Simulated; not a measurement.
# Simulated emission lines of 1T-SnS₂ monolayer

1T-SnS₂ monolayer, a = 3.639 Å in the plane. Calculated with the PBEsol functional (a plane-wave cutoff of 420 eV and 12 × 12 × 1 k-points). Each emission line was made from the density of states around the emitting atom, broadened by 0.3 eV (Gaussian, full width), by the core hole's lifetime and by 0.08 eV more for each eV of depth, for the lifetime of the hole that is left in the band, without transition matrix elements; energies count from the valence-band top, not from the core level.

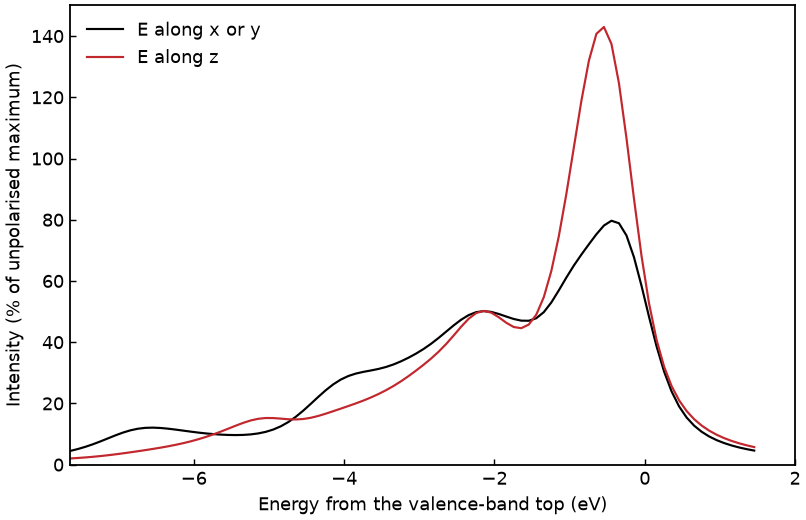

Peaks of over 60 % of a curve's maximum lie at −2.1 and −0.4 eV with E along x or y; −0.5 eV with E along z. The S K-beta line shows p states of S, and light polarised along an axis picks the p orbitals that point along it. The difference between the curves is the anisotropy of these orbitals in the crystal.

The run has no spin–orbit coupling, which matters for Sn.

The run (SCF, states at listed k-points, fields at the nuclei and DOS, PBEsol, SnS2, 3 atoms, k-mesh 12×12×1, cutoff 420 eV) took 2.8 s on 4 threads of Intel Xeon Platinum 8559C (Emerald Rapids), shared host.
